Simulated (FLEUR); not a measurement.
# Fixed-spin-moment curve of ZnNi with FLEUR, part 2 of 2

Aim: the energy of ZnNi as a function of its total spin moment.

FLEUR MaX-R8.1; PBE; all-electron FLAPW, Dirac cores, scalar-relativistic bands.

So far. Step 2 (The free run): After 27 cycles the seed has died away: no moment is left. Step 3 (No spin polarisation): Its energy lies +0.0 meV a cell from the free run's.

The database entry behind the starting cell is an old determination (1936), so it need not match the best structure at ambient conditions.

### Step 4. Moment fixed at 0.075 μB

Two Fermi energies hold the total moment; the run starts from the free run's density.

inp.xml

```
<?xml version="1.0" encoding="UTF-8" standalone="no"?>
<fleurInput fleurInputVersion="0.39">
   <comment>
      ZnNi
   </comment>
   <calculationSetup>
      <cutoffs Kmax="3.6" Gmax="10.8" GmaxXC="10.8" numbands="0"/>
      <scfLoop itmax="120" minDistance="0.00002" maxIterBroyd="15" imix="Anderson" alpha="0.05" precondParam="0.0" spinf="2.0" sdNocoIR="T"/>
      <coreElectrons ctail="T" frcor="F" kcrel="0" coretail_lmax="0"/>
      <xcFunctional name="pbe" relativisticCorrections="F"/>
      <magnetism jspins="2" fixed_moment="-0.075"/>
      <soc l_soc="F" theta="0.0" phi="0.0" spav="F"/>
      <expertModes spex="0" secvar="F"/>
      <geometryOptimization l_f="F" forcealpha="1.0" forcemix="BFGS" epsdisp="0.00001" epsforce="0.00001"/>
      <ldaU l_linMix="F" mixParam="0.05" spinf="1.0"/>
   </calculationSetup>
   <cell>
      <bzIntegration valenceElectrons="30.0" mode="hist" fermiSmearingEnergy="0.00183747">
         <kPointListSelection listName="default-1"/>
         <xi:include xmlns:xi="http://www.w3.org/2001/XInclude" href="kpts.xml"> </xi:include>
      </bzIntegration>
      <xi:include xmlns:xi="http://www.w3.org/2001/XInclude" href="sym.xml"> </xi:include>
      <bulkLattice scale="1.0">
         <bravaisMatrix>
            <row-1>    5.4958904881741795     0.0000000000000000     0.0000000000000000</row-1>
            <row-2>    0.0000000000000000     5.4958904881741795     0.0000000000000000</row-2>
            <row-3>    0.0000000000000000     0.0000000000000000     5.4958904881741795</row-3>
         </bravaisMatrix>
      </bulkLattice>
   </cell>
   <atomSpecies>
      <species name="Zinc (Zn)" element="Zn" atomicNumber="30">
         <mtSphere radius="2.32" gridPoints="767" logIncrement="0.016"/>
         <atomicCutoffs lmax="8" lnonsphr="6"/>
         <electronConfig flipSpins="F">
            <coreConfig>(1s1/2) (2s1/2) (2p1/2) (2p3/2) (3s1/2) (3p1/2) (3p3/2)</coreConfig>
            <valenceConfig>(4s1/2) (3d3/2) (3d5/2)</valenceConfig>
         </electronConfig>
         <energyParameters s="4" p="4" d="3" f="4"/>
      </species>
      <species name="Nickel (Ni1.000" element="Ni" atomicNumber="28">
         <mtSphere radius="2.32" gridPoints="767" logIncrement="0.016"/>
         <atomicCutoffs lmax="8" lnonsphr="6"/>
         <electronConfig flipSpins="F">
            <coreConfig>(1s1/2) (2s1/2) (2p1/2) (2p3/2)</coreConfig>
            <valenceConfig>(3s1/2) (3p1/2) (3p3/2) (4s1/2) (3d3/2) (3d5/2)</valenceConfig>
            <stateOccupation state="(3d3/2)" spinUp="1.6" spinDown="1.6"/>
            <stateOccupation state="(3d5/2)" spinUp="2.9" spinDown="1.9"/>
         </electronConfig>
         <energyParameters s="4" p="4" d="3" f="4"/>
         <lo type="SCLO" l="0" n="3" eDeriv="0"/>
         <lo type="SCLO" l="1" n="3" eDeriv="0"/>
      </species>
   </atomSpecies>
   <atomGroups>
      <atomGroup species="Zinc (Zn)">
         <relPos label="                   1">1.000/2.000 1.000/2.000 1.000/2.000</relPos>
         <force calculate="T" relaxXYZ="TTT"/>
      </atomGroup>
      <atomGroup species="Nickel (Ni1.000">
         <relPos label="                   2">.0000000000 .0000000000 .0000000000</relPos>
         <force calculate="T" relaxXYZ="TTT"/>
      </atomGroup>
   </atomGroups>
   <output dos="F" band="F" slice="F">
      <bandDOS minEnergy="-.5*Htr" maxEnergy="0.5*Htr" sigma="0.015" storeEVData="T"/>
      <plotting iplot="0" polar="F">
         <plot TwoD="T" vec1="  1.0  0.0  0.0" vec2="  0.0  1.0  0.0" vec3="  0.0  0.0  1.0" zero="  0.0  0.0  0.0" file="plot"/>
      </plotting>
      <moessbauerParams electricFieldGradient="F" isomerShift="F" coreHyperfine="F" valenceHyperfine="F"/>
   </output>
</fleurInput>
```

Command:

```bash
$ OMP_NUM_THREADS=1 mpirun -n 4 fleur_MPI > fleur.log
```

Output:

```text
[banner, memory and clock lines left out]
Welcome to FLEUR        (www.flapw.de)
      MaX-Release 8.1          (www.max-centre.eu)

 ========== k-point set info ==========
 Selected k-point list: default-1
 k-point list type: mesh
 12 x 12 x 12
 Number of k points: 84

 [... set-up left out ...]
 Iteration:     1   Distance:       1.87474658 me/bohr^3
 Iteration:     2   Distance:       1.80163449 me/bohr^3
 Iteration:     3   Distance:       0.16269885 me/bohr^3
 Iteration:     4   Distance:       0.14164713 me/bohr^3
 Iteration:     5   Distance:       0.07516808 me/bohr^3
 Iteration:     6   Distance:       0.02677489 me/bohr^3
 Iteration:     7   Distance:       0.02049182 me/bohr^3
 Iteration:     8   Distance:       0.00684822 me/bohr^3
 Iteration:     9   Distance:       0.00260502 me/bohr^3
 Iteration:    10   Distance:       0.00086856 me/bohr^3
 Iteration:    11   Distance:       0.00051245 me/bohr^3
 Iteration:    12   Distance:       0.00005272 me/bohr^3
 Iteration:    13   Distance:       0.00001390 me/bohr^3

 ********************************************************************
 Run finished successfully
 Stop message:
   all done
 ********************************************************************

--- out.xml (last complete iteration) ---
<iteration numberForCurrentRun="   13" overallNumber="   40">
         [... left out ...]
         <bandgap value="0.0335778664" units="eV"/>
         <sumValenceSingleParticleEnergies value="-8.1388015533" units="Htr"/>
         <bandgap value="0.0371282962" units="eV"/>
         <sumValenceSingleParticleEnergies value="-16.2792835419" units="Htr"/>
         <FermiEnergy value="0.2990077641" units="Htr"/>
         <FixedTotalMoment fermiEnergyUp="0.2962772230" fermiEnergyDown="0.2990077641" units="Htr"/>
         [... left out ...]
         <magneticMomentsInMTSpheres units="muBohr">
            <globalMagMoment atomType="1" vec="0.00000   0.00000  -0.00062"/>
            <globalMagMoment atomType="2" vec="0.00000   0.00000  -0.07465"/>
         </magneticMomentsInMTSpheres>
         [... left out ...]
         <totalEnergy value="    -3316.9703117892" units="Htr">
            <sumOfEigenvalues value="    -1898.9978811367">
               <coreElectrons value="-1882.7185975948"/>
               <valenceElectrons value="-16.2792835419"/>
            </sumOfEigenvalues>
         [... left out ...]
            <freeEnergy value="-3316.9706160939"/>
            <extrapolationTo0K value="-3316.9704639416"/>
         </totalEnergy>
         <densityConvergence units="me/bohr^3">
            <chargeDensity spin="1" distance="0.0000072864"/>
            <chargeDensity spin="2" distance="0.0000086127"/>
            <overallChargeDensity distance="0.0000138995"/>
            <spinDensity distance="0.0000078321"/>
         </densityConvergence>
      </iteration>
```

It took 8 s on 4 MPI ranks of Intel Xeon Platinum 8488C (Sapphire Rapids), shared host; peak memory 0.2 GiB.

Read from the output:

| Quantity | Value |
| --- | --- |
| magnetization | -0.075 μB |

Its energy lies +1.4 meV a cell from the free run's.

### Step 5. Moment fixed at 0.15 μB

Edit inp.xml of step 4 so:

```diff
@@ -10,3 +10,3 @@
       <xcFunctional name="pbe" relativisticCorrections="F"/>
-      <magnetism jspins="2" fixed_moment="-0.075"/>
+      <magnetism jspins="2" fixed_moment="-0.15"/>
       <soc l_soc="F" theta="0.0" phi="0.0" spav="F"/>
```

Output:

```text
[banner, memory and clock lines left out]
Welcome to FLEUR        (www.flapw.de)
      MaX-Release 8.1          (www.max-centre.eu)

 ========== k-point set info ==========
 Selected k-point list: default-1
 k-point list type: mesh
 12 x 12 x 12
 Number of k points: 84

 [... set-up left out ...]
 Iteration:     1   Distance:       3.68633828 me/bohr^3
 Iteration:     2   Distance:       3.54264904 me/bohr^3
 Iteration:     3   Distance:       0.61637091 me/bohr^3
 Iteration:     4   Distance:       0.30022226 me/bohr^3
 Iteration:     5   Distance:       0.27924108 me/bohr^3
[...]
<sumOfEigenvalues value="    -1899.0030838741">
               <coreElectrons value="-1882.7198810406"/>
               <valenceElectrons value="-16.2832028336"/>
            </sumOfEigenvalues>
         [... left out ...]
            <freeEnergy value="-3316.9704789976"/>
            <extrapolationTo0K value="-3316.9703194754"/>
         </totalEnergy>
         <densityConvergence units="me/bohr^3">
            <chargeDensity spin="1" distance="0.0000067781"/>
            <chargeDensity spin="2" distance="0.0000047207"/>
            <overallChargeDensity distance="0.0000023366"/>
            <spinDensity distance="0.0000114453"/>
         </densityConvergence>
      </iteration>
```

It took 9.1 s on 4 MPI ranks; peak memory 0.23 GiB.

This step gave:

```
magnetization : -0.15 μB
```

Its energy lies +5.1 meV a cell from the free run's.

### Step 6. Moment fixed at 0.225 μB

Edit inp.xml of step 5 so:

```diff
@@ -10,3 +10,3 @@
       <xcFunctional name="pbe" relativisticCorrections="F"/>
-      <magnetism jspins="2" fixed_moment="-0.15"/>
+      <magnetism jspins="2" fixed_moment="-0.225"/>
       <soc l_soc="F" theta="0.0" phi="0.0" spav="F"/>
```

Output:

```text
[banner, memory and clock lines left out]
Welcome to FLEUR        (www.flapw.de)
      MaX-Release 8.1          (www.max-centre.eu)

 ========== k-point set info ==========
 Selected k-point list: default-1
 k-point list type: mesh
 12 x 12 x 12
 Number of k points: 84

 [... set-up left out ...]
 Iteration:     1   Distance:       5.38141259 me/bohr^3
 Iteration:     2   Distance:       5.16893542 me/bohr^3
 Iteration:     3   Distance:       1.14741825 me/bohr^3
 Iteration:     4   Distance:       0.45702505 me/bohr^3
 Iteration:     5   Distance:       0.44140363 me/bohr^3
[...]
<sumOfEigenvalues value="    -1899.0110123408">
               <coreElectrons value="-1882.7220680927"/>
               <valenceElectrons value="-16.2889442481"/>
            </sumOfEigenvalues>
         [... left out ...]
            <freeEnergy value="-3316.9702547108"/>
            <extrapolationTo0K value="-3316.9701071803"/>
         </totalEnergy>
         <densityConvergence units="me/bohr^3">
            <chargeDensity spin="1" distance="0.0000045764"/>
            <chargeDensity spin="2" distance="0.0000034368"/>
            <overallChargeDensity distance="0.0000046794"/>
            <spinDensity distance="0.0000066041"/>
         </densityConvergence>
      </iteration>
```

It took 8.9 s on 4 MPI ranks; peak memory 0.2 GiB; 35 s of CPU time.

This step gave:

```
magnetization : -0.225 μB
```

Its energy lies +11.2 meV a cell from the free run's.

### Step 7. All moments

The other moments were run in the same way.

Table of energy over the lowest by total spin moment:

| total spin moment (μB a cell) | energy over the lowest (meV a cell) |
| --- | --- |
| 0.000 | 9.1e-4 |
| 0.000 | 0 |
| 0.075 | 1.36 |
| 0.150 | 5.10 |
| 0.225 | 11.2 |
| 0.300 | 21.0 |
| 0.375 | 35.7 |
| 0.450 | 55.6 |
| 0.525 | 79.9 |
| 0.600 | 109 |

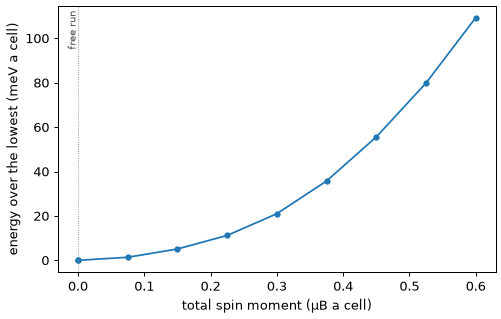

Energy over the lowest against total spin moment.

Moment, largest sphere moment against total spin moment:

| total spin moment (μB a cell) | moment, largest sphere moment (μB) |
| --- | --- |
| 0.000 | 0 |
| 0.000 | 0 |
| 0.075 | 0.0746 |
| 0.150 | 0.148 |
| 0.225 | 0.218 |
| 0.300 | 0.281 |
| 0.375 | 0.343 |
| 0.450 | 0.407 |
| 0.525 | 0.470 |
| 0.600 | 0.532 |

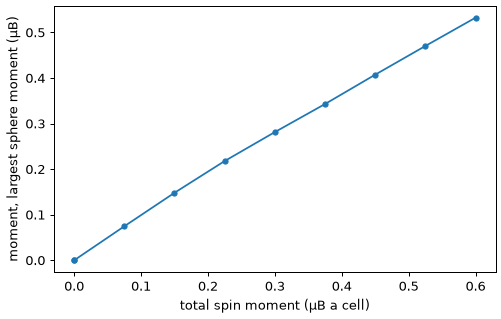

Moment, largest sphere moment against total spin moment.

### Step 8. Summary of results

| Quantity | Value |
| --- | --- |
| moment of the free run | 4.0e-7 μB a cell |
| moment of the lowest point | 4.0e-7 μB a cell |
| energy of the spinless run | 9.1e-4 meV a cell over the lowest |

In words: The curve is lowest at zero moment. The free run fell to the same state without moments. Opposed orders, which also have no total moment, were not run.

[Logs and program files are shortened in this print: banners, set-up blocks, solver, clock and traceback lines can be left out without a mark of their own.]

[Logs are printed without paths, hosts, clocks, repeated set-up lines and the standing remarks that a program may print on its own settings, such as how far it seeks lower states.]

[Hosts, paths, dates, database ids (printed as entryN), source tags and the programs' standing remarks are cut or masked in the printed files.]

[Where a cell is said to come from a database of computed structures, the database is the Materials Project.]
